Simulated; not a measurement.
# SrCo2P2: the cost of one run

Computed with an electronic-structure code (DFT r2SCAN, scalar-relativistic, plane waves, PAW, unless a step's input says otherwise).

## 1. The starting structure

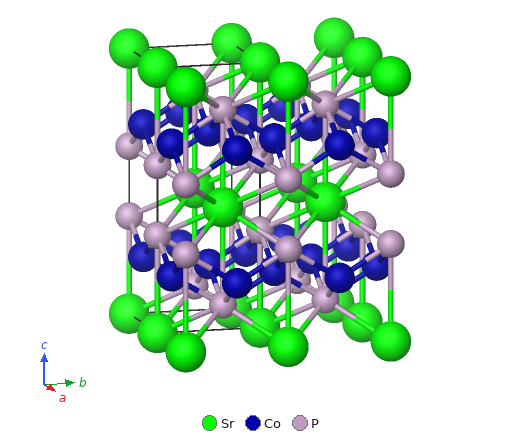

The starting structure, seen slightly off an axis (strontium green, cobalt blue, phosphorus pink). 2×2×1 cells are drawn. Atoms on the faces are drawn again on the opposite ones. The cell drawn here is the conventional one.

Structure file:

```cif
data_structure
_symmetry_space_group_name_H-M 'I4/mmm'
_symmetry_Int_Tables_number 139
_cell_length_a 3.8180
_cell_length_b 3.8180
_cell_length_c 9.6900
_cell_angle_alpha 90.000
_cell_angle_beta 90.000
_cell_angle_gamma 90.000
_cell_volume 141.25
loop_
_atom_site_label
_atom_site_type_symbol
_atom_site_symmetry_multiplicity
_atom_site_Wyckoff_symbol
_atom_site_fract_x
_atom_site_fract_y
_atom_site_fract_z
_atom_site_occupancy
Sr1 Sr 2 a 0.00000 0.00000 0.00000 1
Co1 Co 4 d 0.00000 0.50000 0.25000 1
P1 P 4 e 0.00000 0.00000 0.36800 1
```

The structure rests on an entry of the Crystallography Open Database; cell or positions may have been set otherwise for this series.

## 2. Relaxing cell and atoms: SrCo2P2, moments ++, 12.8 GPa

File input.yaml:

```yaml
crystal:
  lattice:
    - [-1.909, 1.909, 4.845]
    - [1.909, -1.909, 4.845]
    - [1.909, 1.909, -4.845]
  atoms:
    - { symbol: Sr, position: [0.0, 0.0, 0.0] }
    - { symbol: Co, position: [0.75, 0.25, 0.5], spin: 0.8 }
    - { symbol: Co, position: [0.25, 0.75, 0.5], spin: 0.8 }
    - { symbol: P, position: [0.368, 0.368, 0.0] }
    - { symbol: P, position: [0.632, 0.632, 0.0] }
magnetization:
  spin_polarized: true
scf:
  occupations: { method: gaussian, width: 0.05 }
output:
  forces: true
  stress: true
  populations: true
  write_density: true
  write_potential: true
  elf: true
  volumetric_format: npy
hamiltonian:
  xc: r2scan
relax:
  f_tol: 0.01
  cell: { stress_tol: 0.05, p_target: 12.8 }
kpoints:
  mp_grid: { grid: [12, 12, 12] }
```

On the command line:

```
$ dft run input.yaml --threads 8 --pin off --max-ram 16384MiB --backend cpu --events-out ev --progress --plain --runs-dir out
```

**Question.** How long does this run take on 8 threads of Arm Neoverse V1, shared host, and how much memory does it need?

About 2.3 min, with a peak of 1.4 GiB.
